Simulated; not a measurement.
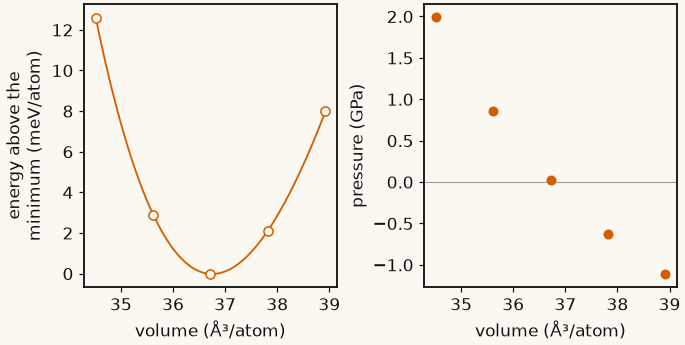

The figure shows the energy above the minimum and pressure against volume for Bi, space group R-3m (No. 166).

The given structure:
```
CELL_PARAMETERS angstrom
2.26578 1.30815 4.12938
-2.26578 1.30815 4.12938
0.00000 -2.61629 4.12938
ATOMIC_POSITIONS crystal
Bi 0.23158 0.23158 0.23158
Bi 0.76842 0.76842 0.76842
```

Computed with an electronic-structure code: third-order Birch-Murnaghan fit to density functional energies at scaled volumes of the given relaxed cell, shape and atoms relaxed at each volume; energies count from the fitted minimum; plane waves with PAW datasets, Γ-centred k mesh. Level: r2SCAN, no spin polarisation.

```tsv
setting	value
wave cutoff	500 eV
k mesh	12×12×12
occupations	Gaussian
smearing width	0.1 eV
```

> How stiff is the solid, and where is its volume at rest?

A third-order Birch–Murnaghan fit gives V0 = 36.75 Å³/atom, B0 = 24.2 GPa.

> Read off the course of the pressure.

It falls from 1.99 GPa at volume 34.515 Å³/atom to −1.11 GPa at 38.921 Å³/atom, and changes sign near 36.8 Å³/atom.

Keep in mind: pressure derivative unusual.

The computed values:

| volume (Å³/atom) | energy above the minimum (meV/atom) | pressure (GPa) |
| --- | --- | --- |
| 34.515 | 12.6 | 1.99 |
| 35.616 | 2.9 | 0.86 |
| 36.718 | 0.0 | 0.02 |
| 37.820 | 2.1 | −0.63 |
| 38.921 | 8.0 | −1.11 |

Wall times with 2 atoms in the input, where recorded: r2SCAN fixed-volume relaxation (4 runs), 2.5 to 3.4 min each; r2SCAN cell relaxation, 3.5 min. They ran on one thread of Arm Neoverse V2. Launch command: `dft run input.yaml --threads 1 --pin off --max-ram 2560MiB --backend cpu --events-out ev --progress --plain --runs-dir out`. Each time covers all that its run computed. The hosts were shared with other jobs. The program was a development build.
